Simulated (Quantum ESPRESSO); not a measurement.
# CaF2 (Fluorite): functionals and potentials for phonons, part 6 of 6

Wanted: the same phonon run on CaF2 (Fluorite) at several levels.

Quantum ESPRESSO 7.5; DFT LDA, scalar-relativistic, plane waves, PseudoDojo norm-conserving pseudopotentials.

So far, mean static dielectric tensor (ions relaxed, fixed cell): step 6 (modes with the sum rule) 7.25; step 11 (PBE PseudoDojo norm-conserving, cell volume +10.7 %) 8.69; step 17 (optB88-vdW GBRV ultrasoft, cell volume +8.1 %, cutoff 45 Ry) 7.57; step 24 (PBE D3(BJ) GBRV ultrasoft, cell volume +8.5 %, cutoff 45 Ry) 8.09.

## Step 25: Check by a frozen phonon, PBE+D3(BJ), GBRV ultrasoft

Level of this step: DFT PBE+D3(BJ), scalar-relativistic, plane waves, GBRV ultrasoft pseudopotentials (Quantum ESPRESSO).

The atoms are moved along one mode, by 0.015 Å at most in any Cartesian component, and the restoring forces give its frequency without the response code: a check of the response kernel of this functional.

The input, frozen.in:

```
&CONTROL
  calculation = 'scf'
  prefix      = 'x'
  outdir      = './tmp'
  pseudo_dir  = './pseudo'
  tprnfor     = .true.
/
&SYSTEM
  ibrav           = 2
  celldm(1)       = 10.33217064
  nat             = 3
  ntyp            = 2
  ecutwfc         = 45.0
  ecutrho         = 270.0
  occupations     = 'fixed'
  nbnd            = 14
  vdw_corr        = 'grimme-d3'
  dftd3_version   = 4
  dftd3_threebody = .false.
/
&ELECTRONS
  conv_thr         = 1.0d-11
  mixing_beta      = 0.7
  electron_maxstep = 100
/
ATOMIC_SPECIES
 Ca     40.0780  Ca.upf
 F      18.9984  F.upf
ATOMIC_POSITIONS crystal
 Ca     0.000000000   0.000000000   0.000000000
 F      0.749018554   0.749943408   0.755543511
 F      0.250981446   0.250056592   0.244456489
K_POINTS automatic
 8 8 8 0 0 0
```

Launch:

```console
> OMP_NUM_THREADS=1 mpirun -n 4 pw.x -nk 4 -in frozen.in > frozen.out
```

The log of the run:

```text
[banners, grids, parts of the stress and lines that vanish by symmetry left out]
[banner, memory and clock lines left out]
Program PWSCF v.7.5

[...]
kinetic-energy cutoff     =      45.0000  Ry
     charge density cutoff     =     270.0000  Ry
     scf convergence threshold =      1.0E-11
[...]
Exchange-correlation=  SLA  PW   PBX  PBC
                           (   1   4   3   4   0   0   0)
[...]
2 Sym. Ops., with inversion, found
[...]
number of k points=   260
[...]
End of self-consistent calculation
[...]
highest occupied, lowest unoccupied level (ev):     3.3423   10.6108
!    total energy              =    -172.74361366 Ry
[...]
convergence has been achieved in  12 iterations
[...]
atom    1 type  1   force =     0.00000000    0.00000000    0.00000000
     atom    2 type  2   force =     0.00339200   -0.00408907    0.00068351
     atom    3 type  2   force =    -0.00339200    0.00408907   -0.00068351
     Total force =     0.007575     Total SCF correction =     0.000000

     XML data file, charge density, pseudopotentials, collected wavefunctions
```

The job ended after 15 s (4 MPI ranks of Intel Xeon 6975P-C (Granite Rapids), shared host; 60 s of CPU time).

Numbers from this step:

| Quantity | Value |
| --- | --- |
| gap on the k-mesh | 7.268 eV |
| frequency from the forces | 316.2 cm⁻¹ |
| frequency from linear response | 317.2 cm⁻¹ |

The forces give 316.2 cm⁻¹ against 317.2 cm⁻¹ from linear response after the sum rule.

## Step 26: A frozen mode, PBE+D3(BJ), GBRV ultrasoft

The atoms are moved along one mode, by 0.015 Å at most in any Cartesian component, and the restoring forces give its frequency without the response code: a check of the response kernel of this functional.

frozen.in: that of step 25 with these lines changed.

```diff
@@ -29,5 +29,5 @@
 ATOMIC_POSITIONS crystal
- Ca     0.000000000   0.000000000   0.000000000
- F      0.749018554   0.749943408   0.755543511
- F      0.250981446   0.250056592   0.244456489
+ Ca     0.002245974   0.002955553  -0.003453719
+ F      0.747630598   0.746882483   0.753643430
+ F      0.247630598   0.246882483   0.253643430
 K_POINTS automatic
```

The log of the run:

```text
[banners, grids, parts of the stress and lines that vanish by symmetry left out]
[banner, memory and clock lines left out]
Program PWSCF v.7.5

[...]
kinetic-energy cutoff     =      45.0000  Ry
     charge density cutoff     =     270.0000  Ry
     scf convergence threshold =      1.0E-11
[...]
Exchange-correlation=  SLA  PW   PBX  PBC
                           (   1   4   3   4   0   0   0)
[...]
number of k points=   260
[...]
End of self-consistent calculation
[...]
highest occupied, lowest unoccupied level (ev):     3.3420   10.6122
!    total energy              =    -172.74367129 Ry
[...]
convergence has been achieved in  13 iterations
[...]
atom    1 type  1   force =    -0.00113101    0.00046680   -0.00485063
     atom    2 type  2   force =     0.00053521   -0.00015998    0.00241827
     atom    3 type  2   force =     0.00059581   -0.00030682    0.00243236
     Total force =     0.006128     Total SCF correction =     0.000000

     XML data file, charge density, pseudopotentials, collected wavefunctions
```

Wall time 16 s (4 MPI ranks).

Read from the output:

```
gap on the k-mesh              : 7.270 eV
frequency from the forces      : 244 cm⁻¹
frequency from linear response : 243.6 cm⁻¹
```

The forces give 244.0 cm⁻¹ against 243.6 cm⁻¹ from linear response after the sum rule.

## Step 27: The ladder

Simple sum rule. Levels:

```csv
functional,potentials,ecutwfc (Ry),k mesh,volume (Å³/atom),pressure (GPa),gap (eV),optical mode 1 (cm⁻¹),optical mode 2 (cm⁻¹),optical mode 3 (cm⁻¹),optical mode 4 (cm⁻¹),optical mode 5 (cm⁻¹),optical mode 6 (cm⁻¹),mean ε∞,CPU time (s)
LDA,PseudoDojo norm-conserving,84,8x8x8,12.55,-0.01,7.427,278.8,278.8,278.8,339.6,339.6,339.6,2.365,498.8
PBE,PseudoDojo norm-conserving,84,8x8x8,13.89,0,7.195,229.3,229.3,229.3,306.5,306.5,306.5,2.258,577.6
optB88-vdW,GBRV ultrasoft,45,8x8x8,13.57,-0.02,7.225,254.7,254.7,254.7,324.1,324.1,324.1,2.268,449.5
PBE+D3(BJ),GBRV ultrasoft,45,8x8x8,13.62,0,7.272,243.6,243.6,243.6,317.2,317.2,317.2,2.27,202
```

## Step 28: Outcome

```yaml
space_group_after_relaxation: Fm-3m
volume_per_atom: 12.6 Å³
gap_on_the_k_mesh: 7.43 eV
highest_optical_zone_centre_mode_no_lo_to_term: 339.6 cm⁻¹
lowest_optical_zone_centre_mode: 278.8 cm⁻¹
highest_mode_moved_by_the_lo_to_term: 488.4 cm⁻¹
mean_high_frequency_dielectric_constant: 2.36
largest_born_charge_in_size_third_of_the_trace: 2.38 e
mean_static_dielectric_constant: 7.25
imaginary_optical_modes_at_the_zone_centre_first_level_no_q_mesh_in_this_session: none
highest_listed_optical_mode_lda_with_pseudodojo_nc: 339.6 cm⁻¹
highest_listed_optical_mode_pbe_with_pseudodojo_nc: 306.5 cm⁻¹
highest_listed_optical_mode_optb88_vdw_with_gbrv_ultrasoft: 324.1 cm⁻¹
highest_listed_optical_mode_pbe_d3_bj_with_gbrv_ultrasoft: 317.2 cm⁻¹
```

Counted from their means, the levels span 10.0 % in volume and 10.3 % in the highest listed mode. Levels with a larger cell give a softer mode. At the LDA level the optical modes of CaF2 (Fluorite) at the zone centre (no LO-TO term) run from 279 to 340 cm⁻¹. Along the directions run, the highest mode that the macroscopic field moves lies at 488 cm⁻¹. Lattice motion raises the mean dielectric constant from 2.365 to 7.254. The Born charge of Ca is 2.382 e against a formal charge of +2, somewhat above it. Of the 6 optical modes, 3 are infrared active alone and 3 are Raman active alone; inversion symmetry keeps the two sets apart. These are harmonic frequencies at zero temperature: anharmonic shifts and linewidths and thermal expansion are left out.

Computed beside measured:

| quantity | measured | LDA PseudoDojo norm-conserving, Quantum ESPRESSO | PBE PseudoDojo norm-conserving, Quantum ESPRESSO | optB88-vdW GBRV ultrasoft, Quantum ESPRESSO | PBE D3(BJ) GBRV ultrasoft, Quantum ESPRESSO |
| --- | --- | --- | --- | --- | --- |
| static dielectric constant (mean of the tensor) | 6.505 | 7.25 (+11.5 %) | 8.69 (+33.7 %) | 7.57 (+16.4 %) | 8.09 (+24.4 %) |

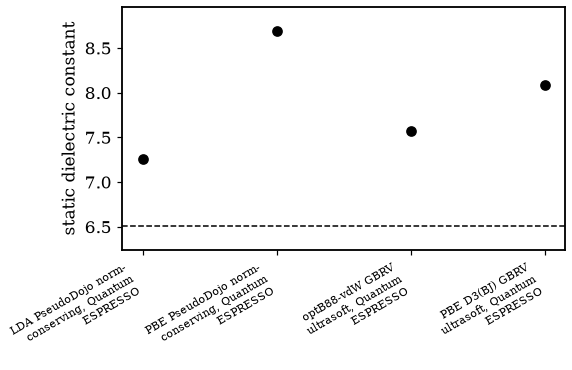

The static dielectric constant by level; the dashed line is the measured value.

Measured values from arxiv:1209.0110 (2012).

Verdict: The static dielectric constant is off by +11.5 % at LDA PseudoDojo norm-conserving, Quantum ESPRESSO: fair agreement. The grades are ours: good and fair within 10 and 25 % for the static dielectric constant. Zero-point motion and thermal expansion (measured at up to 81 K) are not in the computed static dielectric constant.

[Host names and launcher messages were left out of these logs when they were recorded.]

[Logs are printed without paths, hosts, clocks, repeated set-up lines and the standing remarks that a program may print on its own settings, such as how far it seeks lower states.]

[Hosts, paths, dates, database ids (printed as entryN), source tags and the programs' standing remarks are cut or masked in the printed files.]
